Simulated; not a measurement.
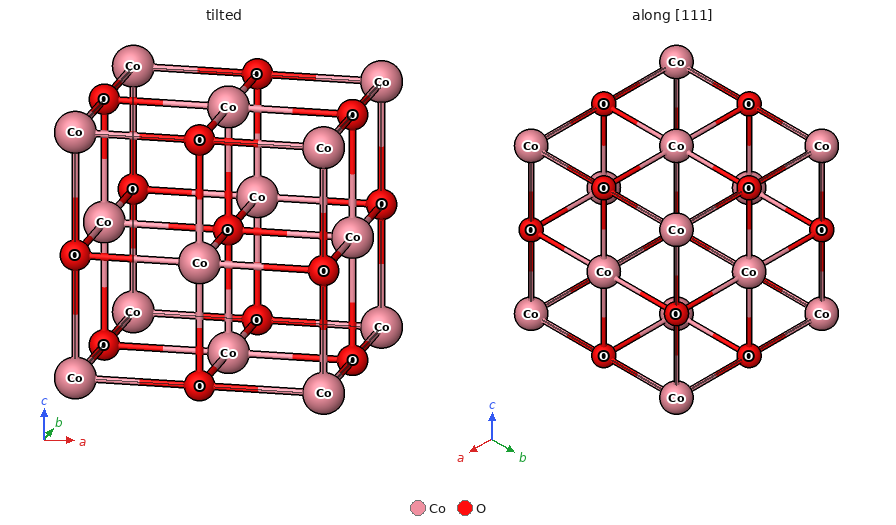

The crystal in a ball-and-stick representation, seen slightly off an axis and along [111]. The parallelepiped is the conventional unit cell. Cell: a = 4.263 Å, b = 4.263 Å, c = 4.263 Å, α = 90.00°, β = 90.00°, γ = 90.00°.

What can be read from this drawing?

- The stoichiometry is CoO.
- The lattice is face-centred cubic and the space group Fm-3m (No. 225).
- The arrangement is known as rock salt (NaCl type).
- Cell content 4 Co, 4 O; Z = 4.
- Co sits among six O in an octahedral arrangement at about 2.1 Å. About every O there are six Co in an octahedral arrangement at about 2.1 Å.
- The bonds build a three-dimensional framework.

The structure comes from a structure as deposited in the Crystallography Open Database. Earlier steps of the study may have refined or changed the cell and positions. A calculation with the program used it as input.

At this level of theory the cell isn't at rest (stretched, at -14 GPa), so its distances can differ from those at equilibrium, the more so the softer the solid.

Time and hardware: the PBEsol single point behind this (4 atoms in its input) took 63 s of wall time on 4 threads of Intel Xeon at 2.5 GHz (Skylake/Cascade Lake), with a peak memory of 0.94 GiB. The host was shared, so the time is rough. The program was a development build.
